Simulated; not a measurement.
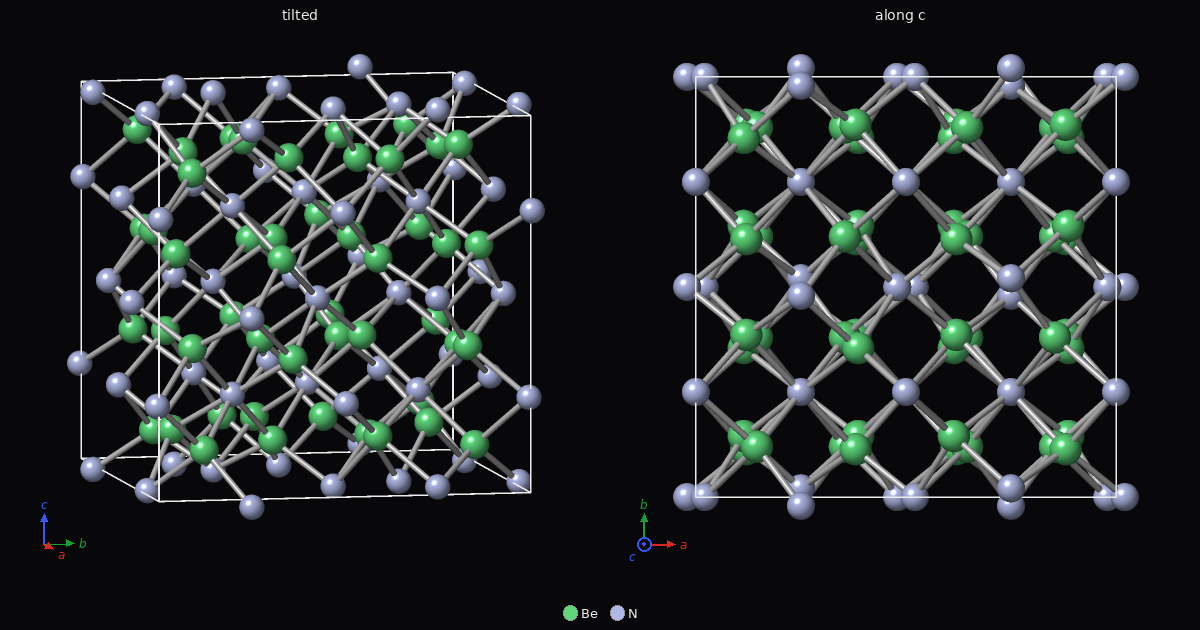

This ball-and-stick model is shown slightly off an axis and along the c axis. One conventional unit cell is framed, with atoms on its boundary repeated.

The composition is Be$_{3}$N$_{2}$.

> Give the coordination environment of N.

Six Be.

> Describe the environment of the Be atoms.

Each Be has four N in a distorted tetrahedral arrangement.

> Is the bonded network molecular, chain-like, layered or three-dimensional?

The bonds build a three-dimensional framework.

Origin of the cell: a structure as deposited in the Crystallography Open Database. Earlier steps of the study may have refined or changed the cell and positions. It went into a calculation with the program.

Timing: the run behind this (40 atoms in its input) took 7.9 min on one thread of Arm Neoverse V1, with a peak memory of 2.5 GiB. The host was shared with other jobs. The program was a development build.
